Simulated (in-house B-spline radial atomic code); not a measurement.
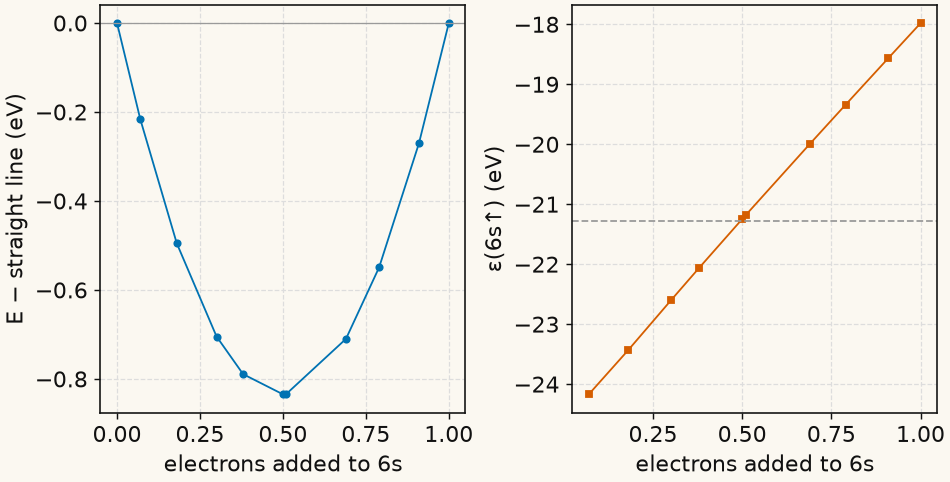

Level of theory: scalar-relativistic (spin-free one-electron X2C) PBE, spin-polarised, spherical fractional occupations, Fermi nucleus, basis-set limit. Computed with an in-house B-spline radial code. The occupation of the 6s shell is varied from Lu³⁺ ([Xe] 4f14) to Lu²⁺ ([Xe] 4f14 6s1 (high spin)), with spherical fractional occupations. The plot shows the total energy less the straight line between the end points, and the eigenvalue of 6s↑ (the dashed line is minus the energy to take the whole electron out).

> Is the energy convex or concave in the occupation, and by how much?

The curve is convex (below the straight line), with the largest deviation among the points computed, −0.83 eV, at 0.5. The end points differ by 21.3 eV, the energy to take the electron out. The eigenvalue, which is the slope of the energy (Janak's theorem), moves from −24.2 eV at 0.07 to −18.0 eV at 1; for a straight line it would stay constant, and a parabola would sag by an eighth of this change, scaled to a whole electron, 0.83 eV. Convexity is the delocalisation error: fractional charges are too low in energy.

Run times: 11 timed runs behind this took 0.22 to 0.43 s of wall time each (median 0.27 s), on one thread (processor not recorded).
